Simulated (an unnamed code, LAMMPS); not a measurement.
# An extra electron or hole in glassy 58ZnO-42GeO2 (mol %) (104 atoms)

Does an extra electron or hole in glassy 58ZnO-42GeO2 (mol %) (104 atoms) stay spread out, or do the atoms trap it?

Program: the unnamed code. Level of theory: Kohn-Sham DFT, LDA, PAW (set soft_2), plane waves. Results are calculated unless marked as measured.

## (1) Starting point

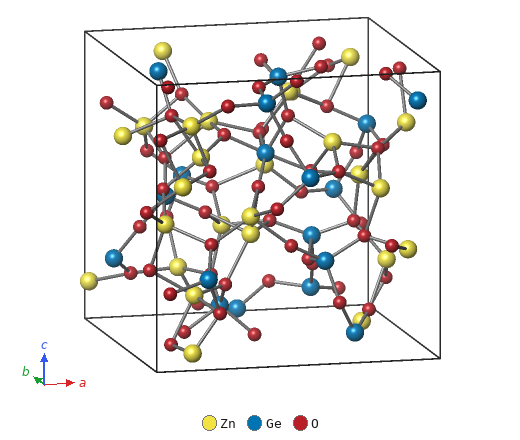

The starting structure, seen slightly off an axis (zinc yellow, germanium blue, oxygen red). Bonds to atoms that aren't drawn are left out. Some periodic images of atoms are drawn too.

The cell holds 104 atoms: 25 Zn, 18 Ge and 61 O. Cell: a = 11.290 Å, b = 11.290 Å, c = 11.290 Å, α = 90.0°, β = 90.0°, γ = 90.0°. 104 atoms (25 Zn, 18 Ge, 61 O) placed at random at 4.35 g/cm³, melted at 4000 K for 10 ps at fixed volume with the Morse and Coulomb pair potential with partial charges (Pedone, Malavasi, Menziani, Cormack and Segre, J. Phys. Chem. B 110, 11780 (2006)). Quenched from 4000 K to 300 K at 200 K/ps and fixed volume, held 10 ps at zero pressure.

What the set-up can't give: The quench rate of 200 K/ps is many orders above laboratory rates, so the cell is likely richer in defects and strain than a real sample. The network of bonds at the start is that of the classical potential that made the cell, and needn't be the one that DFT or experiment would give. Sampling is at Γ alone, for a cell whose shortest periodic width is 11 Å.

## (2) Single point at the start

The forces at the start show how far the geometry lies from a minimum of this functional.

File input.yaml:

```yaml
crystal:
  lattice:
    - [11.28964, 0.0, 0.0]
    - [0.0, 11.28964, 0.0]
    - [0.0, 0.0, 11.28964]
  atoms:
    - { symbol: Zn, position: [0.29178, 0.85393, 0.19235] }
    - { symbol: Zn, position: [0.86857, 0.57188, 0.02981] }
    - { symbol: Zn, position: [0.26104, 0.41442, 0.6587] }
    - { symbol: Zn, position: [0.2599, 0.93822, 0.93066] }
    - { symbol: Zn, position: [0.00328, 0.48373, 0.73237] }
    - { symbol: Zn, position: [0.3941, 0.24612, 0.4779] }
    - { symbol: Zn, position: [0.70908, 0.92127, 0.77108] }
    - { symbol: Zn, position: [0.85218, 0.24497, 0.55486] }
    - { symbol: Zn, position: [0.71092, 0.35582, 0.70168] }
    - { symbol: Zn, position: [0.93081, 0.47133, 0.26146] }
    - { symbol: Zn, position: [0.00609, 0.96507, 0.13556] }
    - { symbol: Zn, position: [0.18418, 0.24309, 0.80335] }
    - { symbol: Zn, position: [0.12517, 0.13038, 0.61457] }
    - { symbol: Zn, position: [0.17105, 0.84957, 0.68968] }
    - { symbol: Zn, position: [0.92997, 0.17033, 0.35263] }
    - { symbol: Zn, position: [0.64472, 0.70511, 0.815] }
    - { symbol: Zn, position: [0.21934, 0.34238, 0.1937] }
    - { symbol: Zn, position: [0.40873, 0.70603, 0.36115] }
    - { symbol: Zn, position: [0.36452, 0.71221, 0.72395] }
    - { symbol: Zn, position: [0.89264, 0.82471, 0.90084] }
    - { symbol: Zn, position: [0.84268, 0.50629, 0.554] }
    - { symbol: Zn, position: [0.44972, 0.46566, 0.37323] }
    - { symbol: Zn, position: [0.58563, 0.80482, 0.54539] }
    - { symbol: Zn, position: [0.11244, 0.32559, 0.44879] }
    - { symbol: Zn, position: [0.16738, 0.16188, 0.02714] }
    - { symbol: Ge, position: [0.69399, 0.58, 0.33511] }
    - { symbol: Ge, position: [0.21193, 0.11462, 0.29077] }
    - { symbol: Ge, position: [0.51579, 0.51834, 0.64168] }
    - { symbol: Ge, position: [0.93392, 0.75754, 0.67927] }
    - { symbol: Ge, position: [0.53754, 0.42586, 0.92422] }
    - { symbol: Ge, position: [0.56972, 0.10727, 0.62947] }
    - { symbol: Ge, position: [0.8495, 0.88619, 0.43189] }
    - { symbol: Ge, position: [0.33536, 0.97008, 0.48809] }
    - { symbol: Ge, position: [0.03368, 0.72755, 0.25887] }
    - { symbol: Ge, position: [0.94538, 0.09662, 0.88408] }
    - { symbol: Ge, position: [0.74136, 0.77927, 0.11558] }
    - { symbol: Ge, position: [0.52045, 0.93395, 0.02205] }
    - { symbol: Ge, position: [0.18495, 0.6021, 0.4927] }
    - { symbol: Ge, position: [0.12582, 0.47336, 0.954] }
    - { symbol: Ge, position: [0.42995, 0.16463, 0.88582] }
    - { symbol: Ge, position: [0.77571, 0.29964, 0.04524] }
    - { symbol: Ge, position: [0.66503, 0.278, 0.30455] }
    - { symbol: Ge, position: [0.36573, 0.56514, 0.11027] }
    - { symbol: O, position: [0.61795, 0.87442, 0.12422] }
    - { symbol: O, position: [0.44523, 0.07894, 0.53241] }
    - { symbol: O, position: [0.71559, 0.81043, 0.44233] }
    - { symbol: O, position: [0.85521, 0.98473, 0.84315] }
    - { symbol: O, position: [0.72062, 0.67234, 0.21828] }
    - { symbol: O, position: [0.04835, 0.03464, 0.98418] }
    - { symbol: O, position: [0.14061, 0.46624, 0.54375] }
    - { symbol: O, position: [0.02766, 0.80583, 0.78628] }
    - { symbol: O, position: [0.85994, 0.20156, 0.96164] }
    - { symbol: O, position: [0.66858, 0.49348, 0.57695] }
    - { symbol: O, position: [0.06668, 0.07572, 0.2552] }
    - { symbol: O, position: [0.26621, 0.16976, 0.16033] }
    - { symbol: O, position: [0.61755, 0.96427, 0.63755] }
    - { symbol: O, position: [0.57969, 0.45924, 0.7806] }
    - { symbol: O, position: [0.36681, 0.69199, 0.19397] }
    - { symbol: O, position: [0.67308, 0.36728, 0.96401] }
    - { symbol: O, position: [0.49748, 0.15139, 0.7537] }
    - { symbol: O, position: [0.10902, 0.66436, 0.37721] }
    - { symbol: O, position: [0.30324, 0.84783, 0.79491] }
    - { symbol: O, position: [0.80341, 0.27838, 0.38536] }
    - { symbol: O, position: [0.83629, 0.02584, 0.39627] }
    - { symbol: O, position: [0.06682, 0.36098, 0.28431] }
    - { symbol: O, position: [0.92189, 0.85548, 0.56171] }
    - { symbol: O, position: [0.99283, 0.53449, 0.91126] }
    - { symbol: O, position: [0.95377, 0.61312, 0.63208] }
    - { symbol: O, position: [0.69312, 0.1995, 0.62895] }
    - { symbol: O, position: [0.40952, 0.84176, 0.46941] }
    - { symbol: O, position: [0.37438, 0.53822, 0.70873] }
    - { symbol: O, position: [0.74815, 0.68956, 0.9804] }
    - { symbol: O, position: [0.93036, 0.82164, 0.3196] }
    - { symbol: O, position: [0.13546, 0.33623, 0.0269] }
    - { symbol: O, position: [0.01612, 0.20296, 0.51728] }
    - { symbol: O, position: [0.21414, 0.97824, 0.57858] }
    - { symbol: O, position: [0.28688, 0.99154, 0.34143] }
    - { symbol: O, position: [0.70564, 0.23568, 0.16533] }
    [... 20 atom lines left out ...]
    - { symbol: O, position: [0.86344, 0.87112, 0.08843] }
    - { symbol: O, position: [0.87765, 0.38304, 0.66677] }
    - { symbol: O, position: [0.28327, 0.12678, 0.88916] }
    - { symbol: O, position: [0.45987, 0.39964, 0.54943] }
    - { symbol: O, position: [0.24914, 0.24409, 0.64207] }
    - { symbol: O, position: [0.23615, 0.54811, 0.02604] }
kpoints:
  mp_grid: { grid: [1, 1, 1] }
hamiltonian:
  xc: lda
scf:
  occupations: { method: fixed }
output:
  forces: true
```

Started as:

```sh
dft run input.yaml --threads 4 --pin off --max-ram 8192MiB --backend cpu --events-out ev --progress --plain --runs-dir out
```

Numbers of over 12 decimals in the logs are rounded to 6 here.

The program printed:

```text
[...]
Pseudopotentials: kind: paw
Pseudopotential: Zn, paw, valence charge 12, recommended cutoff 420 eV (normal), Zn.paw
Pseudopotential: Ge, paw, valence charge 14, recommended cutoff 420 eV (normal), Ge.paw
Pseudopotential: O, paw, valence charge 6, recommended cutoff 420 eV (normal), O.paw
[...]
Crystal: 104 atoms, lattice volume = 1438.932 Å³
Basis set: ecut = 420 eV, 28113 PW (Γ)
Bands: 563, of which v1, the nominal top of the filled ones, is band 459 counted from 1 (458 counted from 0)
Symmetry: 1 space group operations
Space group: P1 (ITA 1), of the structure as read, at distance tolerance 1.1e-4 Å
k-points: 1
[...]
Initial density: superposition of atomic densities (neutral atoms: chi_scale 0, normalization atom), corrected by the library's trained network
Initial wavefunctions: pseudopotential atomic-orbital guess
[...]
SCF iter   1: F=—  HF=-190896.732315 eV  |F-HF|=—  |Δ(HF+E_count)|=         —  Δρ=1.61e-2  dr2=3.36e0  ethr=1.77e-3  ⟨swp⟩=5.0  Hψ=1820  notcnv=0  defer=102
preconditioner: auto → Resta (q_TF=auto, 2.531 Å⁻¹)  ε∞=4.2  [insulator: Δε(μ)=0.758 eV  Ē_g=16.547 eV  n_scr=388 (ndim 8)  ℏωp=29.7 eV  f_vac=0.185  ε∞_Penn≈4.2]
[...]
SCF iter  10: F=—  HF=-190895.771958 eV  |F-HF|=—  |Δ(HF+E_count)|=   7.93e-7  Δρ=9.60e-6  dr2=1.24e-6  ethr=2.16e-10  ⟨swp⟩=2.0  Hψ=926  notcnv=0  defer=97
SCF iter  11: F=-190895.771958 eV  HF=-190895.771958 eV  |F-HF|=5.63e-8  |Δ(HF+E_count)|=   1.36e-7  Δρ=1.84e-6  dr2=8.87e-8  ethr=1.09e-11  ⟨swp⟩=2.0  Hψ=1855  notcnv=0
SCF 1 converged in 11 iterations: F = -190895.771958 eV  dr2 = 8.87e-8
[...]
SCF converged after 11 iterations
Free energy (F): -190895.771958 eV
Harris-Foulkes:  -190895.771958 eV  (|F-HF|=5.63e-8)
Internal energy: -190895.771958 eV  (E = F + TS)
E sigma→0 (E₀):  -190895.771958 eV
Fermi energy:    4.980773 eV
--- Per-component energies (eV) ---
[...]
Σ components = -190895.771958   (vs F -190895.771958, Δ=0.00e0)
--- Forces (eV/Å), atoms counted from 1 ---
  atom   1  Zn    -0.61043632    -0.63445148    -0.29765571
  atom   2  Zn     0.17246445    -0.45634508     0.06806820
  atom   3  Zn     1.16614772     0.45507260     0.04405363
  atom   4  Zn     0.77537895    -0.05102232    -1.49854462
[...]
atom 104  O      0.05745482     1.47134911    -0.23833482
  max |Σ_I F_I| component: 1.48e-4 eV/Å
```

It took 16 s on 4 threads of Intel Xeon Platinum 8375C at 2.90GHz (Ice Lake), shared host; peak memory 2.2 GiB.

The column dr2 measures how far the density is from self-consistency, as an energy; F and HF (Harris–Foulkes) agree once it is small.

The r.m.s. force at the start is 0.94 eV/Å.

## (3) Relaxation

With the cell held, the atoms are moved downhill towards a nearby minimum.

File input.yaml:

```yaml
crystal:
  lattice:
    - [11.28964, 0.0, 0.0]
    - [0.0, 11.28964, 0.0]
    - [0.0, 0.0, 11.28964]
  atoms:
    [... the 104 atom lines of step 2 ...]
kpoints:
  mp_grid: { grid: [1, 1, 1] }
hamiltonian:
  xc: lda
scf:
  occupations: { method: fixed }
output:
  forces: true
relax:
  f_tol: 0.05
  max_steps: 120
```

The program printed:

```text
[...]
Crystal: 104 atoms, lattice volume = 1438.932 Å³
Basis set: ecut = 420 eV, 28113 PW (Γ)
Bands: 563, of which v1, the nominal top of the filled ones, is band 459 counted from 1 (458 counted from 0)
Symmetry: 1 space group operations
[...]
k-points: 1
[...]
SCF iter   1: F=—  HF=-190896.732314 eV  |F-HF|=—  |Δ(HF+E_count)|=         —  Δρ=1.61e-2  dr2=3.36e0  ethr=1.77e-3  ⟨swp⟩=5.0  Hψ=1820  notcnv=0  defer=102
[...]
SCF iter   6: F=—  HF=-190895.771972 eV  |F-HF|=—  |Δ(HF+E_count)|=   7.02e-6  Δρ=1.51e-4  dr2=3.85e-4  ethr=1.24e-7  ⟨swp⟩=2.0  Hψ=924  notcnv=0  defer=102
SCF iter   7: F=-190895.771937 eV  HF=-190895.771954 eV  |F-HF|=1.73e-5  |Δ(HF+E_count)|=   1.75e-5  Δρ=5.34e-5  dr2=4.29e-5  ethr=6.81e-9  ⟨swp⟩=2.0  Hψ=1819  notcnv=0
SCF 1 converged in 7 iterations: F = -190895.771937 eV  dr2 = 4.29e-5
[...]
relax step   1: F+E_penalty+E_count = -190895.77193715 eV  Δ(F+E_penalty+E_count) = +0.000e0 eV  max|allowed force component| = 3.356e0 eV/Å  Δτ_max = 0.0000 Å  (7 SCF iters, dr2 threshold 6.25e-5 eV, accepted)
[...]
relax step   2: F+E_penalty+E_count = -190900.42860161 eV  Δ(F+E_penalty+E_count) = -4.657e0 eV  max|allowed force component| = 1.655e0 eV/Å  Δτ_max = 0.1617 Å  (8 SCF iters, dr2 threshold 1.00e-4 eV, accepted)
[...]
relax step   3: F+E_penalty+E_count = -190902.89285563 eV  Δ(F+E_penalty+E_count) = -2.464e0 eV  max|allowed force component| = 5.162e-1 eV/Å  Δτ_max = 0.1945 Å  (8 SCF iters, dr2 threshold 1.00e-4 eV, accepted)
relax step   4: F+E_penalty+E_count = -190903.49615056 eV  Δ(F+E_penalty+E_count) = -6.033e-1 eV  max|allowed force component| = 4.200e-1 eV/Å  Δτ_max = 0.2000 Å  (8 SCF iters, dr2 threshold 2.59e-5 eV, accepted)
relax step   5: F+E_penalty+E_count = -190903.90212358 eV  Δ(F+E_penalty+E_count) = -4.060e-1 eV  max|allowed force component| = 2.926e-1 eV/Å  Δτ_max = 0.1943 Å  (8 SCF iters, dr2 threshold 1.72e-5 eV, accepted)
relax step   6: F+E_penalty+E_count = -190904.16181821 eV  Δ(F+E_penalty+E_count) = -2.597e-1 eV  max|allowed force component| = 2.081e-1 eV/Å  Δτ_max = 0.2000 Å  (7 SCF iters, dr2 threshold 4.16e-5 eV, accepted)
relax step   7: F+E_penalty+E_count = -190904.37113142 eV  Δ(F+E_penalty+E_count) = -2.093e-1 eV  max|allowed force component| = 1.413e-1 eV/Å  Δτ_max = 0.2000 Å  (8 SCF iters, dr2 threshold 2.10e-5 eV, accepted)
relax step   8: F+E_penalty+E_count = -190904.47776707 eV  Δ(F+E_penalty+E_count) = -1.066e-1 eV  max|allowed force component| = 1.865e-1 eV/Å  Δτ_max = 0.2000 Å  (8 SCF iters, dr2 threshold 9.20e-6 eV, accepted)
relax step   9: F+E_penalty+E_count = -190904.52657476 eV  Δ(F+E_penalty+E_count) = -4.881e-2 eV  max|allowed force component| = 2.226e-1 eV/Å  Δτ_max = 0.1947 Å  (7 SCF iters, dr2 threshold 1.60e-5 eV, accepted)
relax step  10: F+E_penalty+E_count = -190904.60373203 eV  Δ(F+E_penalty+E_count) = -7.716e-2 eV  max|allowed force component| = 1.129e-1 eV/Å  Δτ_max = 0.2000 Å  (7 SCF iters, dr2 threshold 4.96e-5 eV, accepted)
relax step  11: F+E_penalty+E_count = -190904.62445203 eV  Δ(F+E_penalty+E_count) = -2.072e-2 eV  max|allowed force component| = 1.737e-1 eV/Å  Δτ_max = 0.2000 Å  (9 SCF iters, dr2 threshold 3.28e-6 eV, accepted)
relax step  12: F+E_penalty+E_count = -190904.67261913 eV  Δ(F+E_penalty+E_count) = -4.817e-2 eV  max|allowed force component| = 1.246e-1 eV/Å  Δτ_max = 0.2000 Å  (8 SCF iters, dr2 threshold 7.76e-6 eV, accepted)
relax step  13: F+E_penalty+E_count = -190904.69063517 eV  Δ(F+E_penalty+E_count) = -1.802e-2 eV  max|allowed force component| = 3.645e-1 eV/Å  Δτ_max = 0.1967 Å  (7 SCF iters, dr2 threshold 7.99e-6 eV, accepted)
relax step  14: F+E_penalty+E_count = -190904.76729153 eV  Δ(F+E_penalty+E_count) = -7.666e-2 eV  max|allowed force component| = 2.555e-1 eV/Å  Δτ_max = 0.2000 Å  (7 SCF iters, dr2 threshold 6.83e-5 eV, accepted)
relax step  15: F+E_penalty+E_count = -190904.78500714 eV  Δ(F+E_penalty+E_count) = -1.772e-2 eV  max|allowed force component| = 6.802e-1 eV/Å  Δτ_max = 0.1923 Å  (7 SCF iters, dr2 threshold 3.21e-5 eV, accepted)
relax step  16: F+E_penalty+E_count = -190904.84473668 eV  Δ(F+E_penalty+E_count) = -5.973e-2 eV  max|allowed force component| = 3.188e-1 eV/Å  Δτ_max = 0.2000 Å  (7 SCF iters, dr2 threshold 1.00e-4 eV, accepted)
relax step  17: F+E_penalty+E_count = -190904.90684435 eV  Δ(F+E_penalty+E_count) = -6.211e-2 eV  max|allowed force component| = 1.608e-1 eV/Å  Δτ_max = 0.2000 Å  (7 SCF iters, dr2 threshold 2.23e-5 eV, accepted)
relax step  18: F+E_penalty+E_count = -190904.92412895 eV  Δ(F+E_penalty+E_count) = -1.728e-2 eV  max|allowed force component| = 1.118e-1 eV/Å  Δτ_max = 0.2000 Å  (8 SCF iters, dr2 threshold 5.68e-6 eV, accepted)
relax step  19: F+E_penalty+E_count = -190904.94224293 eV  Δ(F+E_penalty+E_count) = -1.811e-2 eV  max|allowed force component| = 1.677e-1 eV/Å  Δτ_max = 0.2000 Å  (9 SCF iters, dr2 threshold 3.18e-6 eV, accepted)
relax step  20: F+E_penalty+E_count = -190904.98922512 eV  Δ(F+E_penalty+E_count) = -4.698e-2 eV  max|allowed force component| = 6.293e-2 eV/Å  Δτ_max = 0.2000 Å  (7 SCF iters, dr2 threshold 1.36e-5 eV, accepted)
relax step  21: F+E_penalty+E_count = -190905.02721385 eV  Δ(F+E_penalty+E_count) = -3.799e-2 eV  max|allowed force component| = 7.408e-2 eV/Å  Δτ_max = 0.2000 Å  (11 SCF iters, accepted)
relax step  22: F+E_penalty+E_count = -190905.00692224 eV  Δ(F+E_penalty+E_count) = +2.029e-2 eV  max|allowed force component| = 2.466e-1 eV/Å  Δτ_max = 0.1954 Å  (11 SCF iters, rejected (line search))
relax step  23: F+E_penalty+E_count = -190905.03798865 eV  Δ(F+E_penalty+E_count) = -1.077e-2 eV  max|allowed force component| = 8.045e-2 eV/Å  Δτ_max = 0.0977 Å  (11 SCF iters, accepted)
relax step  24: F+E_penalty+E_count = -190905.04508688 eV  Δ(F+E_penalty+E_count) = -7.098e-3 eV  max|allowed force component| = 3.316e-2 eV/Å  Δτ_max = 0.0604 Å  (7 SCF iters, dr2 threshold 6.47e-6 eV, accepted)
[...]
relax step  25: F+E_penalty+E_count = -190905.04508780 eV  Δ(F+E_penalty+E_count) = -9.174e-7 eV  max|allowed force component| = 3.357e-2 eV/Å  Δτ_max = 0.0000 Å  (4 SCF iters, accepted)
SCF converged after 4 iterations
Free energy (F): -190905.045088 eV
[...]
Internal energy: -190905.045088 eV  (E = F + TS)
E sigma→0 (E₀):  -190905.045088 eV
Fermi energy:    5.056032 eV
[...]
Σ components = -190905.045088   (vs F -190905.045088, Δ=0.00e0)
--- Forces (eV/Å), atoms counted from 1 ---
  atom   1  Zn    -0.00914685    -0.00046769     0.00964022
  atom   2  Zn    -0.00396397     0.00881230    -0.00101940
  atom   3  Zn    -0.01232074    -0.00585046     0.00566360
  atom   4  Zn     0.02743486    -0.00483020     0.00040786
[...]
atom 104  O      0.00879844    -0.00467198    -0.00113288
  max |Σ_I F_I| component: 1.11e-4 eV/Å
--- Relaxed structure (25 steps of the walk, 24 accepted, 0 SCFs on fresh bases) ---
  F+E_penalty+E_count = -190905.04508780 eV   max|allowed force component| = 3.357e-2 eV/Å
  atoms:
    - { symbol: Zn, position: [0.288349, 0.807653, 0.127938] }
    - { symbol: Zn, position: [0.864409, 0.561382, 0.043638] }
    - { symbol: Zn, position: [0.269560, 0.415654, 0.675930] }
    - { symbol: Zn, position: [0.296746, 0.944896, 0.875266] }
[...]
- { symbol: O, position: [0.231379, 0.572363, 0.00649713] }
```

Run time: 4.6 min. Hardware: 4 threads; peak memory 2.2 GiB.

The relaxation converged after 25 steps, 9.27 eV below its start, with a largest force component of 0.034 eV/Å.

(Continued in part 2 of 3.)

[Logs are printed without paths, hosts, clocks, repeated set-up lines and the standing remarks that a program may print on its own settings, such as how far it seeks lower states.]

[Hosts, paths, dates, database ids (printed as entryN), source tags and the programs' standing remarks are cut or masked in the printed files.]
